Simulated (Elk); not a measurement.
**E(q) of CmAs**

Aim: the energy of spin spirals in CmAs along a path of wavevectors.

Calculated with Elk 11.2.3 (patched build); LDA (Perdew-Wang); all-electron APW+lo, Dirac cores, scalar-relativistic bands.

### 1. Starting point

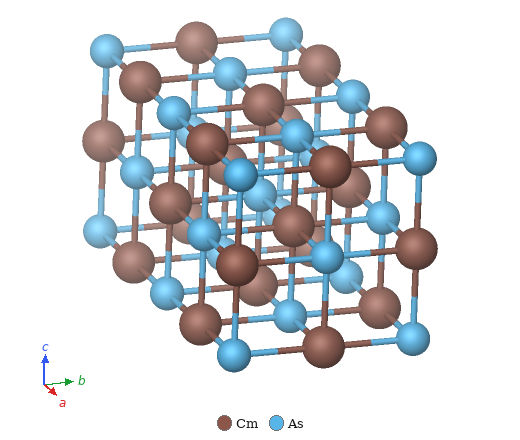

The cell as given, slightly off an axis (curium brown, arsenic blue). 2×1×1 cells are drawn. This picture shows the conventional cell, with its axes. Some periodic images of atoms are drawn too.

### 2. The state at q = 0

The energies of all spirals count from this run, made with the same spinor basis and mesh so that errors cancel.

The moments start as ferro +, in the xy plane (a flat spiral, cone angle 90°).

The last three numbers of an atom's line are a seed field in its sphere. It points against the wanted moment and shrinks by the factor reducebf each loop.

elk.in reads:

```
tasks
  0

xctype
  3

rgkmax
  7.0

nempty
  12

swidth
  0.001

reducebf
  0.7

epsengy
  1e-06

maxscl
  150

lmaxi
  3

spinsprl
  .true.

spinpol
  .true.

vqlss
  0.000000 0.000000 0.000000

sppath
  './'

avec
  0.00000000000 5.57563693071 5.57563693071
  5.57563693071 0.00000000000 5.57563693071
  5.57563693071 5.57563693071 0.00000000000

atoms
  2
  'Cm.in'
  1
  0.5000000000 0.5000000000 0.5000000000   -0.750000 0.000000 0.000000
  'As.in'
  1
  0.0000000000 0.0000000000 0.0000000000   0.000000 0.000000 0.000000

ngridk
  8 8 8
```

Launch:

```
OMP_NUM_THREADS=8 elk
```

Numbers of over 12 decimals in the logs are rounded to 6 here.

Output:

```text
Warning(gndstate): core states of species 2 leak from the muffin-tin :   0.1423207565E-03

--- INFO.OUT ---
┌─────────────────────────┐
│ Elk code version 11.2.3 │
└─────────────────────────┘

All units are atomic (Hartree, Bohr, etc.)

┌─────────────────────────────────────────────────┐
│ Ground-state run starting from atomic densities │
└─────────────────────────────────────────────────┘

Lattice vectors :
   0.000000000       5.575636931       5.575636931
   5.575636931       0.000000000       5.575636931
   5.575636931       5.575636931       0.000000000

Reciprocal lattice vectors :
 -0.5634500045      0.5634500045      0.5634500045
  0.5634500045     -0.5634500045      0.5634500045
  0.5634500045      0.5634500045     -0.5634500045

Unit cell volume      :    346.6677595
Brillouin zone volume :   0.7155272061

Muffin-tin inner radius fraction :   0.1000000000E-01

Nuclei treated as point charges

Species : 1 (Cm)
 parameters loaded from : Cm.in
 name : curium
 nuclear charge    :   -96.00000000
 electronic charge :    96.00000000
 atomic mass :    450253.4561
 muffin-tin radius :    3.000000000
 number of radial points in muffin-tin :    797
 inner part over the whole radius :   0.9819647586E-02
 number on inner part of muffin-tin    :    574
 approximate nuclear radius :   0.1109296213E-03
 number of mesh points to nuclear radius :    305
 atomic positions (lattice), magnetic fields (Cartesian) :
  1 :   0.00000000  0.00000000  0.00000000   -0.75000000  0.00000000  0.00000000

Species : 2 (As)
 parameters loaded from : As.in
 name : arsenic
 nuclear charge    :   -33.00000000
 electronic charge :    33.00000000
 atomic mass :    136573.7220
 muffin-tin radius :    2.400000000
 number of radial points in muffin-tin :    497
 inner part over the whole radius :   0.9706720117E-02
 number on inner part of muffin-tin    :    351
 approximate nuclear radius :   0.7712558785E-04
 number of mesh points to nuclear radius :    171
 atomic positions (lattice), magnetic fields (Cartesian) :
  1 :   0.50000000  0.50000000  0.50000000    0.00000000  0.00000000  0.00000000

Total number of atoms per unit cell :    2
Total muffin-tin volume :    171.0031713
 ratio of muffin-tin to unit cell volume :   0.4932768237

Spin treatment :
 spin-polarised
 global magnetic field (Cartesian) :    0.000000000       0.000000000       0.000000000
 non-collinear magnetisation
 spin-spiral state assumed
  q-vector (lattice)   :    0.000000000       0.000000000       0.000000000
  q-vector (Cartesian) :    0.000000000       0.000000000       0.000000000
  q-vector length      :    0.000000000

Number of Bravais lattice symmetries :   48
Number of crystal symmetries         :   48
Crystal has inversion symmetry
Real symmetric eigensolver will be used

k-point grid :      8     8     8
k-point offset :    0.000000000       0.000000000       0.000000000
k-point set is reduced with full crystal symmetry group
Total number of k-points :       29

Muffin-tin radius times maximum |G+k| :    7.000000000
 using average radius
Maximum |G+k| for APW functions       :    2.592592593
Maximum (1/2)|G+k|²                   :    3.360768176
Maximum |G| for potential and density :    12.00000000
Constant for pseudocharge density :    9
 order of it for each species :   16  16
 order of it for pair densities of each species (exact exchange by exxq0 0: 16) :   12   6
Radial integration step length :    1

G-vector grid sizes :     32    32    32
Number of G-vectors :    10081

Maximum angular momentum used for
 APW functions            :    8
 outer part of muffin-tin :    6
 inner part of muffin-tin :    3

Total nuclear charge    :   -129.0000000
Total core charge       :    96.00000000
Total valence charge    :    33.00000000
Total excess charge     :    0.000000000
Total electronic charge :    129.0000000

Effective Wigner radius, rₛ :   0.8624720795

Number of empty states         :     24
Total number of valence states :     82
Total number of core states    :     96

Third-order local-orbitals added for an l without core states : T
Total number of local-orbitals :     47

Exchange-correlation functional :      3     0     0
 Perdew-Wang/Ceperley-Alder, Phys. Rev. B 45, 13244 (1992)
 gradient requirement :    0
 local density approximation (LDA)

Smearing type :    3
 Fermi-Dirac
Smearing width :   0.1000000000E-02
Effective electronic temperature (K) :    315.7750248

Mixing type :    3
 Broyden mixing, J. Phys. A: Math. Gen. 17, L317 (1984)

Kohn-Sham potential initialised from atomic data

┌──────────────────────────────┐
│ Self-consistent loop started │
└──────────────────────────────┘

┌─────────────────┐
│ Loop number : 1 │
└─────────────────┘

Energies :
 Fermi                       :     0.122428
 sum of occupied eigenvalues :     -21176.551557041
 electron kinetic            :      41764.704405972
 core electron kinetic       :      41389.423420683
 Coulomb                     :     -74790.223265151
 Coulomb potential           :     -62166.552311151
 nuclear-nuclear             :     -2428.0432848721
 electron-nuclear            :     -82601.169776581
 Hartree                     :      10238.989796302
 Madelung                    :     -43706.947109575
 xc potential                :     -774.28603328224
 xc effective B-field        :    -0.448355
 external B-field            :      0.000000
 exchange                    :     -570.77730237226
 correlation                 :     -13.247284430268
 electron entropic           :    -0.16893352105224E-04
 total energy                :     -33609.543462875
 (external B-field energy excluded from total)

Density of states at Fermi energy :    4.692009865
 (states/Hartree/unit cell)

Estimated indirect band gap :   0.6940810937E-02
 from k-point 18 to k-point 6
Estimated direct band gap   :   0.1379220038E-01
 at k-point 13

Charges :
 core                        :    96.00000000
 valence                     :    33.00000000
 interstitial                :    3.093550368
 muffin-tins (core leakage)
  species : 1 (Cm)
   atom 1                    :    94.00214679     (  0.3288261607E-04)
  species : 2 (As)
   atom 1                    :    31.90430285     (  0.1445805244E-03)
 total in muffin-tins        :    125.9064496
 total calculated charge     :    128.9998558
 total charge                :    129.0000000
 error                       :   0.1442047476E-03

Moments :
 interstitial                :   0.1903330706      0.3856444129E-11  0.2681442215E-09
 muffin-tins
  species : 1 (Cm)
   atom 1                    :    6.820708110      0.6341103227E-10  0.1428815547E-09
  species : 2 (As)
   atom 1                    :  -0.3865848486E-01  0.2395602147E-10  0.2076526123E-09
 total in muffin-tins        :    6.782049625      0.8736705374E-10  0.3505341670E-09
 total moment                :    6.972382696      0.9122349787E-10  0.6186783885E-09

┌─────────────────┐
│ Loop number : 2 │
└─────────────────┘

Energies :
 Fermi                       :     0.123400
 sum of occupied eigenvalues :     -21176.554998237
 electron kinetic            :      41755.764291637
 core electron kinetic       :      41382.324657039
 Coulomb                     :     -74790.416369239
 Coulomb potential           :     -62166.300780017
 nuclear-nuclear             :     -2428.0432848721
 electron-nuclear            :     -82601.808370763
 Hartree                     :      10239.435286396
 Madelung                    :     -43707.265979231
 xc potential                :     -765.69516361056
 xc effective B-field        :    -0.448533
 external B-field            :      0.000000
 exchange                    :     -570.78477894544
 correlation                 :     -13.247437254607
 electron entropic           :    -0.16661586900966E-04
 total energy                :     -33618.684310463
 (external B-field energy excluded from total)

Density of states at Fermi energy :    4.638137561
 (states/Hartree/unit cell)

Estimated indirect band gap :   0.6894651812E-02
 from k-point 18 to k-point 6
Estimated direct band gap   :   0.1376830813E-01
 at k-point 13

Charges :
 core                        :    96.00000000
 valence                     :    33.00000000
 interstitial                :    3.093517013
 muffin-tins (core leakage)
  species : 1 (Cm)
   atom 1                    :    94.00897070     (  0.3281542691E-04)
  species : 2 (As)
   atom 1                    :    31.89751228     (  0.1446263542E-03)
 total in muffin-tins        :    125.9064830
 total calculated charge     :    128.9998561
 total charge                :    129.0000000
 error                       :   0.1438742545E-03

Moments :
 interstitial                :   0.1897048148      0.2577040979E-07 -0.6313504017E-07
 muffin-tins
  species : 1 (Cm)
   atom 1                    :    6.821618601      0.1042152541E-06 -0.1448627260E-07
  species : 2 (As)
   atom 1                    :  -0.3873481438E-01  0.6564712061E-07  0.4219367454E-07
 total in muffin-tins        :    6.782883787      0.1698623747E-06  0.2770740194E-07
 total moment                :    6.972588602      0.1956327845E-06 -0.3542763824E-07

RMS change in Kohn-Sham potential (target) :    3.780172046     (  0.1000000000E-05)
Absolute change in total energy (target)   :    9.140847589     (  0.1000000000E-05)

[... loops 3 to 26 left out ...]

┌──────────────────┐
│ Loop number : 27 │
└──────────────────┘

Energies :
 Fermi                       :     0.247149
 sum of occupied eigenvalues :     -21164.919893293
 electron kinetic            :      41771.673751450
 core electron kinetic       :      41393.020498475
 Coulomb                     :     -74796.630965183
 Coulomb potential           :     -62160.871414457
 nuclear-nuclear             :     -2428.0432848721
 electron-nuclear            :     -82619.741579688
 Hartree                     :      10251.153899376
 Madelung                    :     -43716.195257955
 xc potential                :     -775.27375266491
 xc effective B-field        :    -0.448476
 external B-field            :      0.000000
 exchange                    :     -570.97804653061
 correlation                 :     -13.250890373309
 electron entropic           :    -0.45852522609794E-04
 total energy                :     -33609.186196490
 (external B-field energy excluded from total)

Density of states at Fermi energy :    13.60664828
 (states/Hartree/unit cell)

Estimated indirect band gap :   0.1630570321E-02
 from k-point 2 to k-point 21
Estimated direct band gap   :   0.8603972840E-02
 at k-point 21

Charges :
 core                        :    96.00000000
 valence                     :    33.00000000
 interstitial                :    3.135338679
 muffin-tins (core leakage)
  species : 1 (Cm)
   atom 1                    :    94.23733425     (  0.3098656217E-04)
  species : 2 (As)
   atom 1                    :    31.62732707     (  0.1423207574E-03)
 total in muffin-tins        :    125.8646613
 total calculated charge     :    128.9998727
 total charge                :    129.0000000
 error                       :   0.1273356178E-03

Moments :
 interstitial                :   0.1950438018      0.1047287126E-04 -0.1175404613E-04
 muffin-tins
  species : 1 (Cm)
   atom 1                    :    6.829890587      0.2281741508E-03 -0.9923399806E-05
  species : 2 (As)
   atom 1                    :  -0.6155030811E-01  0.1474575925E-04  0.8621280031E-05
 total in muffin-tins        :    6.768340278      0.2429199101E-03 -0.1302119775E-05
 total moment                :    6.963384080      0.2533927813E-03 -0.1305616591E-04

RMS change in Kohn-Sham potential (target) :   0.3319912662E-07 (  0.1000000000E-05)
Absolute change in total energy (target)   :   0.3230015864E-06 (  0.1000000000E-05)

Convergence targets achieved

┌──────────────────┐
│ Loop number : 28 │
└──────────────────┘

Energies :
 Fermi                       :     0.247149
 sum of occupied eigenvalues :     -21164.919891136
 electron kinetic            :      41771.673753209
 core electron kinetic       :      41393.020499451
 Coulomb                     :     -74796.630965015
 Coulomb potential           :     -62160.871413047
 nuclear-nuclear             :     -2428.0432848721
 electron-nuclear            :     -82619.741580869
 Hartree                     :      10251.153900726
 Madelung                    :     -43716.195258491
 xc potential                :     -775.27375380784
 xc effective B-field        :    -0.448476
 external B-field            :      0.000000
 exchange                    :     -570.97804649021
 correlation                 :     -13.250890383985
 electron entropic           :    -0.45853124866599E-04
 total energy                :     -33609.186194533
 (external B-field energy excluded from total)

Density of states at Fermi energy :    13.60684535
 (states/Hartree/unit cell)

Estimated indirect band gap :   0.1630544872E-02
 from k-point 2 to k-point 21
Estimated direct band gap   :   0.8604048596E-02
 at k-point 21

Charges :
 core                        :    96.00000000
 valence                     :    33.00000000
 interstitial                :    3.135338684
 muffin-tins (core leakage)
  species : 1 (Cm)
   atom 1                    :    94.23733427     (  0.3098655998E-04)
  species : 2 (As)
   atom 1                    :    31.62732705     (  0.1423207565E-03)
 total in muffin-tins        :    125.8646613
 total calculated charge     :    128.9998727
 total charge                :    129.0000000
 error                       :   0.1273356497E-03

Moments :
 interstitial                :   0.1950437699      0.1065547588E-04 -0.1175763374E-04
 muffin-tins
  species : 1 (Cm)
   atom 1                    :    6.829889607      0.2345719703E-03 -0.1004769541E-04
  species : 2 (As)
   atom 1                    :  -0.6154968430E-01  0.1468794443E-04  0.8623001917E-05
 total in muffin-tins        :    6.768339922      0.2492599147E-03 -0.1424693490E-05
 total moment                :    6.963383692      0.2599153906E-03 -0.1318232723E-04

┌──────────────────────────────┐
│ Self-consistent loop stopped │
└──────────────────────────────┘

Warning : core states of species 2 leak from the muffin-tin :   0.1423207565E-03

Wrote STATE.OUT
```

The job ended after 24 s (8 threads of AMD EPYC 9B14 (Zen 4), shared host; peak memory 0.46 GiB).

Spin moment in the muffin-tin sphere by atom:

| atom | x (μB) | y (μB) | z (μB) | size |
| --- | --- | --- | --- | --- |
| Cm1 | 6.83 | 0.00 | 0.00 | 6.83 |
| As2 | -0.06 | 0.00 | 0.00 | 0.06 |

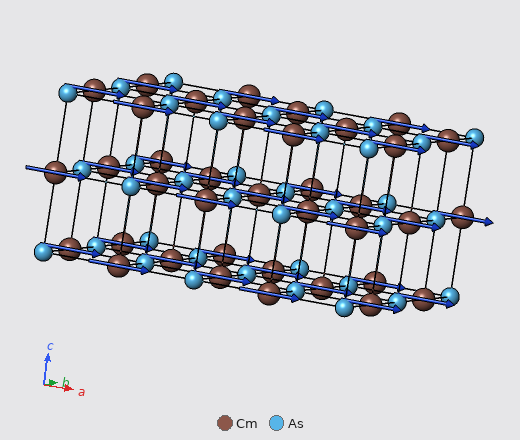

Spin moment in the muffin-tin sphere as arrows, the longest 6.83 μB. 2×2×1 conventional cells are drawn. Some periodic images of atoms are drawn too.

This step gave:

```yaml
density_of_states_at_the_fermi_level: 0.5000 states/eV/cell
moment_between_the_spheres: 0.1950, 0, 0 μB
magnetization: 6.963, 0, 0 μB
final_state: ferromagnetic
```

After 28 cycles the largest moment stands at 6.83 μB.

(Part 1 of 2 ends here.)

[Logs and program files are shortened in this print: banners, set-up blocks, solver, clock and traceback lines can be left out without a mark of their own.]

[Logs are printed without paths, hosts, clocks, repeated set-up lines and the standing remarks that a program may print on its own settings, such as how far it seeks lower states.]

[Hosts, paths, dates, database ids (printed as entryN), source tags and the programs' standing remarks are cut or masked in the printed files.]

[Where a cell is said to come from a database of computed structures, the database is the Materials Project.]
